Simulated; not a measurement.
# CdSe: electron bands under strain

Cadmoselite (CdSe) (space group P6₃mc, No. 186); a = 4.300 Å and c = 7.020 Å. Computed with r²SCAN (a plane-wave cutoff of 500 eV and 6 × 6 × 4 k-points). Changes of the cell edges count from the unstrained cell. Each panel has its zero at its own valence-band top.

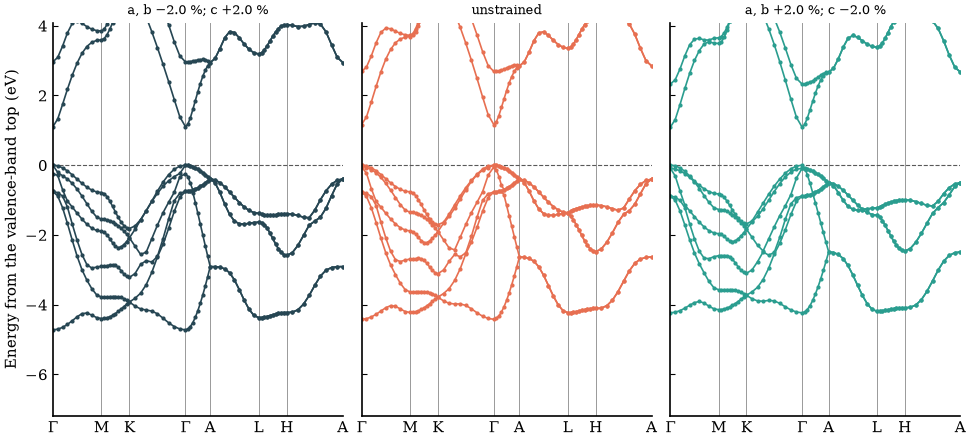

| cell | gap on the path (eV) | smallest vertical gap (eV) | valence top | conduction bottom |
| --- | --- | --- | --- | --- |
| a, b −2.0 %; c +2.0 % | 1.10 | 1.10 | Γ | Γ |
| unstrained | 1.17 | 1.17 | Γ | Γ |
| a, b +2.0 %; c −2.0 % | 1.09 | 1.09 | Γ | Γ |

The gap on this path is largest in the unstrained cell, 1.17 eV, and smallest at a, b +2.0 %; c −2.0 %, 1.09 eV. Spin–orbit coupling isn't included.

Run times and hardware (SCF and bands, r2SCAN, CdSe, 4 atoms, k-mesh 6×6×4, cutoff 500 eV): 3 runs, 1.9 to 2.5 s each, on 1 × NVIDIA GB200 (shared by up to 2 runs) with 16 threads of Arm Neoverse V2, shared host.
